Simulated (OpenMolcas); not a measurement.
**Co²⁺: multiconfigurational calculation**

Co²⁺, among 8 point charges of −1.6 e at 1.84 Å, cube (Oh), whose field is part of the energies. Computed at this level: state-averaged CASSCF, active space 7 electrons in the shell 3d, basis ANO-RCC-VDZP, DKH2 scalar Hamiltonian, spin-orbit coupling by RASSI with atomic mean-field integrals (OpenMolcas).

Input:
```
&GATEWAY
Coord
1

Co 0.0 0.0 0.0
Basis=ANO-RCC-VDZP
Group=XYZ
NoMove
AngMom=0.0 0.0 0.0
AMFI
XField
4 Angstrom 0
1.062324 1.062324 1.062324 -1.600000
1.062324 1.062324 -1.062324 -1.600000
1.062324 -1.062324 1.062324 -1.600000
1.062324 -1.062324 -1.062324 -1.600000
&SEWARD
&RASSCF
FileOrb=start.orb
Symmetry=1
Spin=4
nActEl=7 0 0
Inactive=3 6
Ras2=5 0
CIRoot=10 10 1
SDav=10
CIMx=300
Iter=120 100
PrWF=0.3
OrbListing=Nothing
MaxOrb=0
>>> COPY $Project.JobIph JOB001
&RASSCF
FileOrb=start.orb
Symmetry=1
Spin=2
nActEl=7 0 0
Inactive=3 6
Ras2=5 0
CIRoot=40 40 1
SDav=40
CIMx=300
Iter=120 100
PrWF=0.3
OrbListing=Nothing
MaxOrb=0
>>> COPY $Project.JobIph JOB002
&RASSI
NrOfJobIphs=2 10 40
1 2 3 4 5 6 7 8 9 10
1 2 3 4 5 6 7 8 9 10 11 12 13 14 15 16 17 18 19 20 21 22 23 24 25 26 27
28 29 30 31 32 33 34 35 36 37 38 39 40
IphNames
JOB001
JOB002
EJob
SpinOrbit
DIPRint=1.0
SOCoupling=1000.0
Subsets=2
Property=9
'ANGMOM' 1 'ANGMOM' 2 'ANGMOM' 3 'MLTPL  1' 1 'MLTPL  1' 2 'MLTPL  1' 3
'AMFI' 1 'AMFI' 2 'AMFI' 3
SOProperty=3
'ANGMOM' 1 'ANGMOM' 2 'ANGMOM' 3
```

The file start.orb holds starting orbitals from an earlier step. A driver script formed the levels outside the program, from RASSI's spin-orbit matrix and the active-space energies, averaged over the components of each term or state.

Hardware: 1 thread of Intel Xeon (Granite Rapids), 192 GiB of memory available, shared host.

Launched with:
```bash
OMP_NUM_THREADS=1 MOLCAS_MEM=1689 MOLCAS_PROJECT=a pymolcas a.inp > a.log  # once for each step of the input, in one work folder
```

The program's output (extracts):
```
--- SEWARD ---
Basis set label: CO.ANO-RCC...5S4P2D1F.

      Electronic valence basis set:
      ------------------
      Associated Effective Charge  27.000000 au
      Associated Actual Charge     27.000000 au
      Nuclear Model: Point charge

      Shell  nPrim  nBasis  Cartesian Spherical Contaminant
         s      21       5        X
         p      15       4        X
         d      10       2                 X
         f       6       1                 X
                  Relativistic Douglas-Kroll-Hess integrals:
                    - DKH order of Hamiltonian: 2
                    - DKH order of Properties : 0
                  Atomic mean-field integrals
--- RASSCF ---
Wave function specifications:
      -----------------------------

      Number of closed shell electrons          18
      Number of electrons in active shells       7
      Max number of holes in RAS1 space          0
      Max nr of electrons in RAS3 space          0
      Number of inactive orbitals                9
      Number of active orbitals                  5
      Number of secondary orbitals              20
      Spin quantum number                      1.5
      State symmetry                             1
Orbital specifications:
      -----------------------

      Symmetry species                           1   2
                                                ag  au
      Frozen orbitals                            0   0
      Inactive orbitals                          3   6
      Active orbitals                            5   0
      RAS1 orbitals                              0   0
      RAS2 orbitals                              5   0
      RAS3 orbitals                              0   0
      Secondary orbitals                         7  13
      Deleted orbitals                           0   0
      Number of basis functions                 15  19
      Number of CSFs                            10
      Number of root(s) required                10
      Iter CI   SX   CI       RASSCF       Energy    max ROT     max BLB   max BLB  Level Ln srch  Step   QN
          iter iter root      energy       change     param      element    value   shift minimum  type update
 Nr of preliminary CI iterations:   1
      Total energies have been shifted. Add                -1000.00 au
        1   1    6    0  -398.31042459    0.00E+00  -5.55E-02    4  11 1  2.23E-01*  1.16   0.00    SX    NO
        2   1    6    0  -398.35661190   -4.62E-02*  1.28E-02    4  10 2  1.12E-01*  1.33   0.00    SX    NO
        3   1    5    0  -398.36096367   -4.35E-03* -6.13E-03    7  14 1  2.48E-02*  1.29   0.00    SX    NO
        4   1    5    0  -398.36153573   -5.72E-04*  2.34E-03    4  10 2  9.27E-03*  1.30   0.00    SX    NO
        5   1    4    0  -398.36167582   -1.40E-04*  2.19E-03    7  14 1  5.10E-03*  1.30   1.94    LS   YES
        6   1    5    0  -398.36171893   -4.31E-05* -1.41E-03    4  10 2 -6.64E-03*  1.29   1.01    QN   YES
        7   1    4    0  -398.36174479   -2.59E-05*  3.10E-04    6  12 2 -1.36E-03*  1.30   1.06    QN   YES
        8   1    4    0  -398.36174623   -1.44E-06*  1.82E-04    6  13 1 -4.06E-04*  1.30   1.59    LS   YES
        9   1    4    0  -398.36174646   -2.29E-07* -5.53E-05    5  12 1 -1.86E-04*  1.30   1.00    QN   YES
       10   1    4    0  -398.36174650   -4.09E-08* -4.97E-06    6   9 2  3.50E-05   1.30   1.10    QN   YES
       11   1    3    0  -398.36174650   -1.04E-09   1.94E-06    6   9 2  1.20E-05   1.30   1.24    QN   YES
      Convergence after 11 iterations
       12   1    3    0  -398.36174650   -8.41E-11   1.94E-06    6   9 2  1.22E-06   1.30   1.24    QN   YES
      Natural orbitals and occupation numbers for root  1
      sym 1:   2.000000   2.000000   1.000000   1.000000   1.000000
      Natural orbitals and occupation numbers for root  2
      sym 1:   1.368675   1.631325   1.000000   1.368675   1.631325
      Natural orbitals and occupation numbers for root  3
      sym 1:   1.000000   1.795467   1.204533   1.795467   1.204533
::    RASSCF root number  1 Total energy:  -1398.41748699
::    RASSCF root number  2 Total energy:  -1398.39215600
::    RASSCF root number  3 Total energy:  -1398.39215600
::    RASSCF root number  4 Total energy:  -1398.39215600
::    RASSCF root number  5 Total energy:  -1398.37295291
::    RASSCF root number  6 Total energy:  -1398.37295291
::    RASSCF root number  7 Total energy:  -1398.37295291
::    RASSCF root number  8 Total energy:  -1398.30155045
::    RASSCF root number  9 Total energy:  -1398.30155045
::    RASSCF root number 10 Total energy:  -1398.30155045
--- RASSCF ---
Wave function specifications:
      -----------------------------

      Number of closed shell electrons          18
      Number of electrons in active shells       7
      Max number of holes in RAS1 space          0
      Max nr of electrons in RAS3 space          0
      Number of inactive orbitals                9
      Number of active orbitals                  5
      Number of secondary orbitals              20
      Spin quantum number                      0.5
      State symmetry                             1
Orbital specifications:
      -----------------------

      Symmetry species                           1   2
                                                ag  au
      Frozen orbitals                            0   0
      Inactive orbitals                          3   6
      Active orbitals                            5   0
      RAS1 orbitals                              0   0
      RAS2 orbitals                              5   0
      RAS3 orbitals                              0   0
      Secondary orbitals                         7  13
      Deleted orbitals                           0   0
      Number of basis functions                 15  19
      Number of CSFs                            40
      Number of root(s) required                40
      Iter CI   SX   CI       RASSCF       Energy    max ROT     max BLB   max BLB  Level Ln srch  Step   QN
          iter iter root      energy       change     param      element    value   shift minimum  type update
 Nr of preliminary CI iterations:   1
      Total energies have been shifted. Add                -1000.00 au
        1   1    3    0  -398.24099027    0.00E+00   3.99E-03    7  14 1 -1.61E-02*  1.30   0.00    SX    NO
        2   1    5    0  -398.24131640   -3.26E-04*  7.45E-04    4  10 2 -1.03E-02*  1.28   0.00    SX    NO
        3   1    5    0  -398.24135386   -3.75E-05* -4.25E-04    7  14 1 -1.71E-03*  1.29   0.00    SX    NO
        4   1    4    0  -398.24135919   -5.32E-06* -9.58E-05    4  10 2 -1.17E-03*  1.28   0.00    SX    NO
        5   1    4    0  -398.24136003   -8.43E-07*  5.75E-05    4  10 2 -3.13E-04*  1.28   1.60    LS   YES
        6   1    4    0  -398.24136017   -1.38E-07* -4.82E-05    4  10 2  2.04E-04*  1.28   1.00    QN   YES
        7   1    4    0  -398.24136020   -3.32E-08* -7.94E-06    4  13 1  3.55E-05   1.28   0.89    QN   YES
        8   1    3    0  -398.24136020   -1.74E-09  -5.87E-06    4  13 1  1.33E-05   1.28   1.44    QN   YES
      Convergence after  8 iterations
        9   1    3    0  -398.24136020   -4.59E-10  -5.87E-06    7  14 1 -5.42E-06   1.28   1.44    QN   YES
      Natural orbitals and occupation numbers for root  1
      sym 1:   1.895958   1.924872   1.025900   1.036018   1.117252
      Natural orbitals and occupation numbers for root  2
      sym 1:   1.895958   1.924872   1.093546   1.083429   1.002195
      Natural orbitals and occupation numbers for root  3
      sym 1:   1.925267   1.776354   1.065222   1.065950   1.167207
::    RASSCF root number  1 Total energy:  -1398.31939185
::    RASSCF root number  2 Total energy:  -1398.31939185
::    RASSCF root number  3 Total energy:  -1398.31578871
::    RASSCF root number  4 Total energy:  -1398.31578871
::    RASSCF root number  5 Total energy:  -1398.31578871
::    RASSCF root number  6 Total energy:  -1398.30655169
::    RASSCF root number  7 Total energy:  -1398.30359105
::    RASSCF root number  8 Total energy:  -1398.30359105
::    RASSCF root number  9 Total energy:  -1398.30359105
::    RASSCF root number 10 Total energy:  -1398.28534138
::    RASSCF root number 11 Total energy:  -1398.28534138
::    RASSCF root number 12 Total energy:  -1398.28534138
::    RASSCF root number 13 Total energy:  -1398.28492809
::    RASSCF root number 14 Total energy:  -1398.28492809
::    RASSCF root number 15 Total energy:  -1398.28492809
::    RASSCF root number 16 Total energy:  -1398.27389306
::    RASSCF root number 17 Total energy:  -1398.27389306
::    RASSCF root number 18 Total energy:  -1398.26967582
::    RASSCF root number 19 Total energy:  -1398.26967582
::    RASSCF root number 20 Total energy:  -1398.26967582
::    RASSCF root number 21 Total energy:  -1398.26229229
::    RASSCF root number 22 Total energy:  -1398.26229229
::    RASSCF root number 23 Total energy:  -1398.26229229
::    RASSCF root number 24 Total energy:  -1398.25883332
::    RASSCF root number 25 Total energy:  -1398.25883332
::    RASSCF root number 26 Total energy:  -1398.25883332
::    RASSCF root number 27 Total energy:  -1398.24185988
::    RASSCF root number 28 Total energy:  -1398.24185988
::    RASSCF root number 29 Total energy:  -1398.19623817
::    RASSCF root number 30 Total energy:  -1398.19352930
--- RASSI ---
SPIN-FREE ENERGIES:
  (Shifted by EMIN (a.u.) =      -1398.4174869898)

 SF State       Relative EMIN(au)   Rel lowest level(eV)    D:o, cm**(-1)      L_eff

     1             0.0000000000        0.0000000000              0.0000         3.0
     2             0.0253309929        0.6892914319           5559.5103         3.0
     3             0.0253309929        0.6892914319           5559.5103         3.0
     4             0.0253309929        0.6892914319           5559.5103         3.0
     5             0.0445340803        1.2118340611           9774.1009         3.0
     6             0.0445340803        1.2118340611           9774.1009         3.0
     7             0.0445340803        1.2118340611           9774.1009         3.0
    11             0.0980951435        2.6693048394          21529.3955         4.0
    12             0.0980951435        2.6693048394          21529.3955         4.0
    13             0.1016982791        2.7673511537          22320.1923         4.1
    14             0.1016982791        2.7673511537          22320.1923         4.1
    15             0.1016982791        2.7673511537          22320.1923         4.1
    16             0.1109353011        3.0187033267          24347.4843         4.0
    17             0.1138959400        3.0992664162          24997.2695         3.9
    18             0.1138959400        3.0992664162          24997.2695         3.9
    19             0.1138959400        3.0992664162          24997.2695         3.9
     8             0.1159365434        3.1547940621          25445.1301         1.1
     9             0.1159365434        3.1547940621          25445.1301         1.1
    10             0.1159365434        3.1547940621          25445.1301         1.1
    20             0.1321456127        3.5958653073          29002.6096         4.5
    21             0.1321456127        3.5958653073          29002.6096         4.5
    22             0.1321456127        3.5958653073          29002.6096         4.5
    23             0.1325589038        3.6071115305          29093.3165         4.1
    24             0.1325589038        3.6071115305          29093.3165         4.1
    25             0.1325589038        3.6071115305          29093.3165         4.1
    26             0.1435939289        3.9073898623          31515.2246         3.9
    27             0.1435939289        3.9073898623          31515.2246         3.9
    28             0.1478111650        4.0221467013          32440.8009         3.1
    29             0.1478111650        4.0221467013          32440.8009         3.1
    30             0.1478111650        4.0221467013          32440.8009         3.1
    31             0.1551946966        4.2230628315          34061.2988         4.8
    32             0.1551946966        4.2230628315          34061.2988         4.8
    33             0.1551946966        4.2230628315          34061.2988         4.8
    34             0.1586536712        4.3171863252          34820.4560         3.0
    35             0.1586536712        4.3171863252          34820.4560         3.0
    36             0.1586536712        4.3171863252          34820.4560         3.0
    37             0.1756271130        4.7790572070          38545.6959         3.6
    38             0.1756271130        4.7790572070          38545.6959         3.6
    39             0.2212488245        6.0204872205          48558.5042         3.0
    40             0.2239576936        6.0941993034          49153.0322         3.0
Eigenvalues of complex Hamiltonian:
   -----------------------------------
  (Shifted by EMIN (a.u.) =      -1398.4174869898)

 SO State       Relative EMIN(au)   Rel lowest level(eV)    D:o, cm**(-1)     J-value

     1            -0.0005054304        0.0000000000              0.0000         2.9
     2            -0.0005054304        0.0000000000              0.0000         3.1
     3            -0.0005054304        0.0000000000              0.0000         3.0
     4            -0.0005054304        0.0000000000              0.0000         2.9
     5             0.0239667311        0.6659214378           5371.0186         3.5
     6             0.0239667311        0.6659214378           5371.0186         3.5
     7             0.0239667311        0.6659214378           5371.0186         2.8
     8             0.0239667311        0.6659214378           5371.0186         2.8
     9             0.0244896279        0.6801501835           5485.7812         3.0
    10             0.0244896279        0.6801501835           5485.7812         3.0
    11             0.0256980353        0.7130326248           5750.9960         2.6
    12             0.0256980353        0.7130326248           5750.9960         2.7
    13             0.0256980353        0.7130326248           5750.9960         2.6
    14             0.0256980353        0.7130326248           5750.9960         2.7
    15             0.0262420209        0.7278352287           5870.3870         2.6
    16             0.0262420209        0.7278352287           5870.3870         2.6
    17             0.0414469476        1.1415823621           9207.4827         3.4
    18             0.0414469476        1.1415823621           9207.4827         3.4
    19             0.0435106892        1.1977396307           9660.4216         3.2
    20             0.0435106892        1.1977396307           9660.4216         3.2
    21             0.0435106892        1.1977396307           9660.4216         2.6
    22             0.0435106892        1.1977396307           9660.4216         2.6
    23             0.0462849258        1.2732304549          10269.2962         2.2
    24             0.0462849258        1.2732304549          10269.2962         2.2
    25             0.0466769531        1.2838980597          10355.3362         2.1
    26             0.0466769531        1.2838980597          10355.3362         2.1
    27             0.0466769531        1.2838980597          10355.3362         1.9
    28             0.0466769531        1.2838980597          10355.3362         1.9
    29             0.0974531200        2.6655879513          21499.4167         3.3
    30             0.0974531200        2.6655879513          21499.4167         3.3
    31             0.0974531200        2.6655879513          21499.4167         3.6
    32             0.0974531200        2.6655879513          21499.4167         3.6
    33             0.1000919642        2.7373945592          22078.5761         3.4
    34             0.1000919642        2.7373945592          22078.5761         3.4
    35             0.1024677811        2.8020438301          22600.0076         3.0
    36             0.1024677811        2.8020438301          22600.0076         3.0
    37             0.1024677811        2.8020438300          22600.0076         3.3
    38             0.1024677811        2.8020438300          22600.0076         3.3
    39             0.1114897786        3.0475448894          24580.1072         3.1
    40             0.1114897786        3.0475448894          24580.1072         3.1
    41             0.1128711446        3.0851337721          24883.2820         3.2
Weights of the five most important spin-orbit-free states for each spin-orbit state.

 SO State  Total energy (au)           Spin-free states, spin, and weights
 -------------------------------------------------------------------------------------------------------
    1        -0.000505       1 1.5  0.9842    4 1.5  0.0065    3 1.5  0.0052    2 1.5  0.0030   18 0.5  0.0006
    2        -0.000505       1 1.5  0.9842    2 1.5  0.0056    3 1.5  0.0053    4 1.5  0.0038   19 0.5  0.0004
    3        -0.000505       1 1.5  0.9842    2 1.5  0.0075    4 1.5  0.0044    3 1.5  0.0029   19 0.5  0.0004
    4        -0.000505       1 1.5  0.9842    3 1.5  0.0063    4 1.5  0.0049    2 1.5  0.0035   18 0.5  0.0005
    5         0.023967       4 1.5  0.5003    2 1.5  0.2572    3 1.5  0.2143    6 1.5  0.0111    5 1.5  0.0108
    6         0.023967       4 1.5  0.4869    2 1.5  0.2550    3 1.5  0.2299    6 1.5  0.0109    5 1.5  0.0102
    7         0.023967       3 1.5  0.4247    2 1.5  0.3891    4 1.5  0.1579    7 1.5  0.0125    5 1.5  0.0071
    8         0.023967       3 1.5  0.4269    2 1.5  0.3943    4 1.5  0.1506    7 1.5  0.0133    5 1.5  0.0063
    9         0.024490       2 1.5  0.3306    4 1.5  0.3306    3 1.5  0.3306    6 1.5  0.0024    5 1.5  0.0024
   10         0.024490       2 1.5  0.3306    4 1.5  0.3306    3 1.5  0.3306    6 1.5  0.0024    7 1.5  0.0024
   11         0.025698       4 1.5  0.5610    3 1.5  0.2496    2 1.5  0.1594    1 1.5  0.0147    6 1.5  0.0053
   12         0.025698       3 1.5  0.5053    2 1.5  0.3029    4 1.5  0.1617    1 1.5  0.0147    7 1.5  0.0061
```

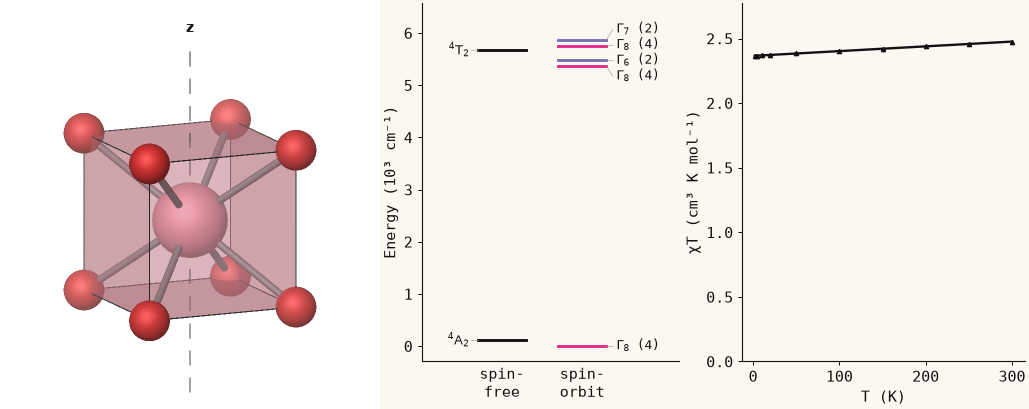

Co²⁺ (3d⁷) among 8 point charges of −1.6 e at 1.84 Å, arranged as: cube (Oh), with its levels and susceptibility. Labels give the representation in O, Td, D4 or D3 as the site allows (double group for half-integer spin) where it could be assigned and, in brackets, the degeneracy; spin-free states, where drawn, share the zero of the spin-orbit levels. Powder susceptibility by Van Vleck's formula. The ground level is Γ₈, 4-fold degenerate, 100 % from states of spin multiplicity 4. The next level lies at 5,370 cm⁻¹ (Γ₈). The lowest spin-free state is ⁴A₂, from the free-ion F term; of the same spin there follows at 5,560 cm⁻¹ (⁴T₂) above it. χT is 2.37 cm³ K mol⁻¹ at 2 K and 2.48 at 300 K, an effective moment of 4.45 μB.

Key numbers:

- outcome: converged
- energy of the lowest spin-free term: −1398.41749 hartree
- energy of the lowest spin-orbit level: −1398.41799 hartree
- largest spread among components of a term: 0.0 cm⁻¹
- wall time: 7.7 s

Notes:

Without dynamic correlation the splittings between terms come out too large, often by 20 to 50 %. Caveats: point charges lack covalency, field too small at true ligand charges; small active space favours high spin, ground spin may be wrong.
